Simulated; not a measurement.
## Single-point calculation of Eu3TaO6 (part 1 of 5)

System: Eu3TaO6 (10 atoms in the cell).
Method: DFT PBEsol+U, spin-orbit coupling, plane waves, PAW, Ueff = 6 eV on Eu atom 1 f; Ueff = 6 eV on Eu atom 2 f; Ueff = 6 eV on Eu atom 3 f; Ueff = 6 eV on Ta atom 4 d.

The structure derives from an entry of the Crystallography Open Database. It belongs to a series of runs on one base structure; here: canted directions held. Figures and captions count atoms from 1; the log counts them from 0 in places.

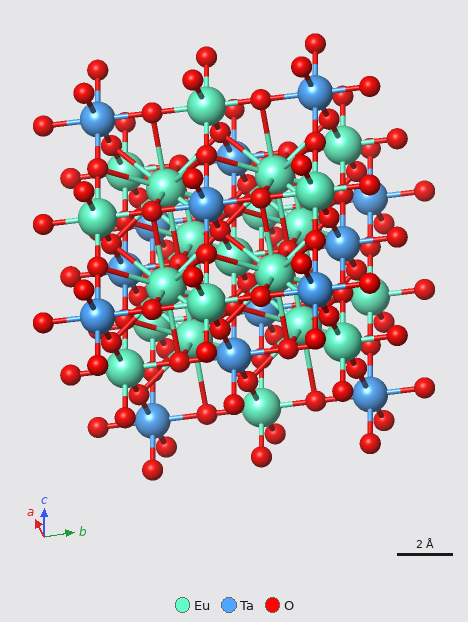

The input geometry (ball-and-stick view of the cell 4 times as large as that of the calculation, set on its symmetry axes, seen at an oblique angle; bonded neighbours outside the cell are drawn too). An atom can appear more than once, as a periodic image.

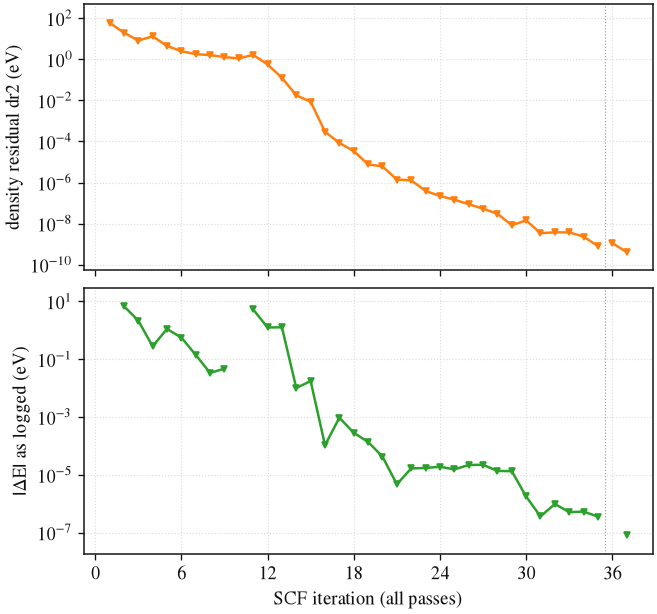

Convergence of the self-consistent field: density residual dr2 and size of the energy change against the SCF iteration. The dotted line parts a first SCF on fewer bands from the closing SCF on all bands, which starts from the first one's density. The passes take 35 and 2 iterations.

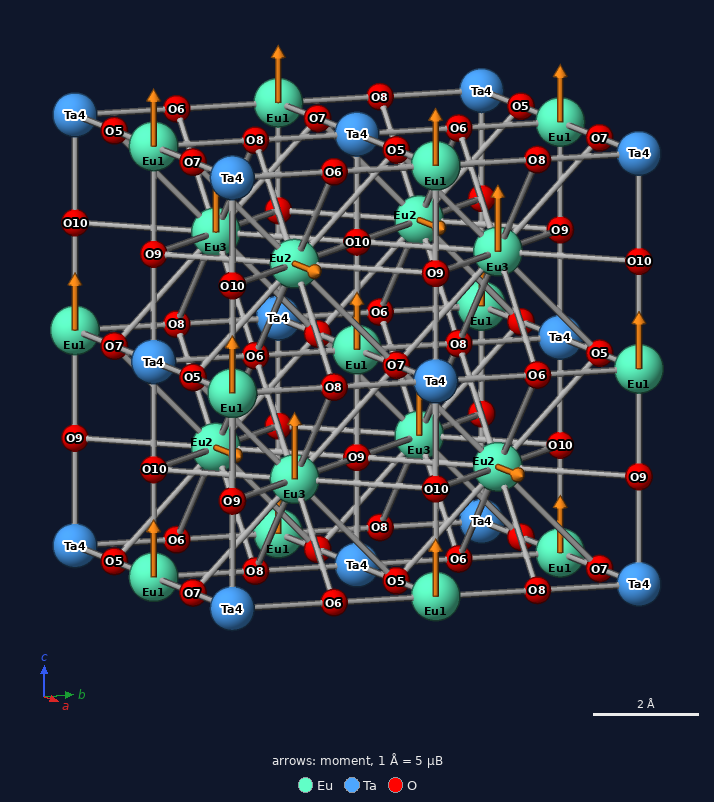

Magnetic moments of the sites as orange arrows (ball-and-stick view of the cell 4 times as large as that of the calculation, set on its symmetry axes, seen slightly off an axis; atoms are numbered from 1 in the order of the input); small moments hardly show. Site moments: Eu2, Eu3 (6.52 μB); Eu1 (5.64 μB); O5, O6, O7, O8 (0.14 μB); O9, O10 (0.11 μB). They are counted near the atoms and needn't add up to the moment of the cell.

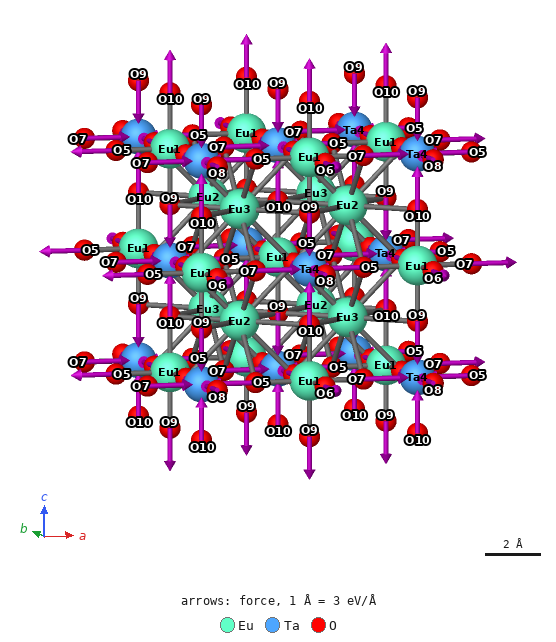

Forces on the atoms as pink arrows (ball-and-stick view of the cell 4 times as large as that of the calculation, set on its symmetry axes, seen slightly off an axis; bonded neighbours outside the cell are drawn too; atoms are numbered from 1 in the order of the input). The largest act on O5, O6, O7, O8 (5.26 eV/Å); O9, O10 (4.84 eV/Å). The geometry is not a stationary point of this energy.

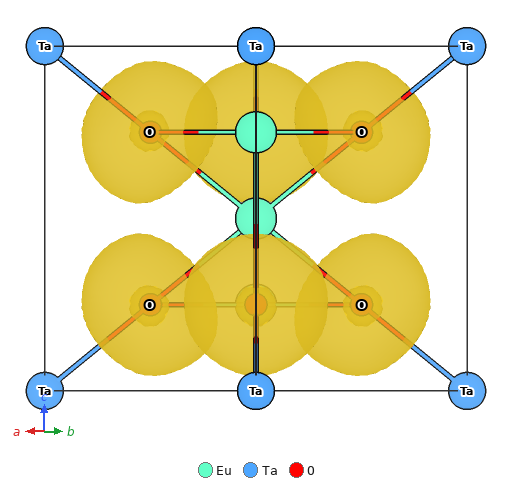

Isosurface of the ELF at 0.6 (yellow), seen along [110]. Only the valence region is drawn (cores and ρ < 0.01 e/Å³ removed). Sticks mark near contacts. The outline is the calculation cell. Along the contacts the grid gives the following. Eu–O (2.08 Å): the ELF peaks at about 0.80 in the valence shell of O, 0.5 Å from its nucleus, and drops to about 0.20 between the two atoms. Ta–O (2.08 Å): the ELF peaks at about 0.80 in the valence shell of O, 0.6 Å from its nucleus, and drops to about 0.25 between the two atoms. In a PAW calculation such maps are meaningful between the atoms, not at the nuclei.

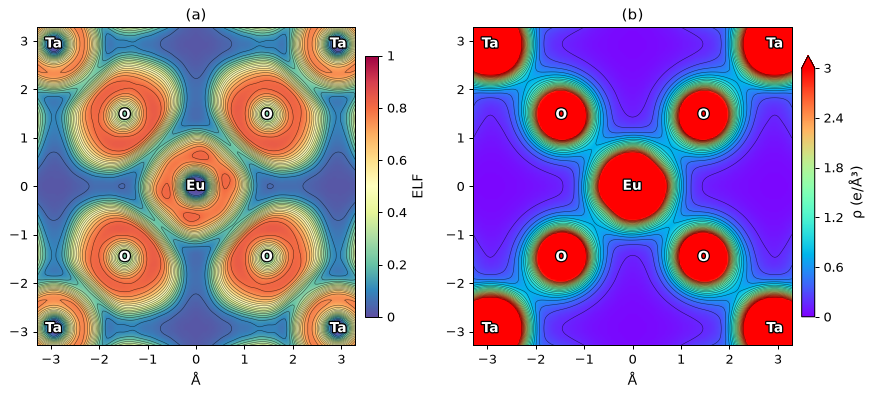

(a) ELF; (b) valence pseudo-density on the (011) plane of the calculation cell. Atoms in the plane: Eu, Ta and O. Eu–O (2.08 Å): ρ is about 0.85 e/Å³ halfway, with its minimum of 0.76 e/Å³ about 1.1 Å from Eu; the ELF peaks at about 0.80 in the valence shell of O, 0.5 Å from its nucleus, and drops to about 0.20 between the two atoms. Ta–O (2.08 Å): the density is about 0.75 e/Å³ at the midpoint; the ELF peaks at about 0.80 in the valence shell of O, 0.6 Å from its nucleus, and drops to about 0.25 between the two atoms. Away from the nuclei the density in this plane falls to 0.03 e/Å³ at its lowest. The strong features right at Eu and Ta lie inside the PAW spheres (semicore, d or f shells) and say nothing about bonding.

These pictures come from the run below.

The run behind this (10 atoms in its input) took 1.7 min on 8 threads of AMD EPYC 9R45 (Zen 5), with a peak memory of 4.1 GiB. Command: `dft run input.yaml --threads 8 --pin off --max-ram 12288MiB --backend cpu --events-out ev --progress --plain --runs-dir out`. The host was shared, and the program was a development build.
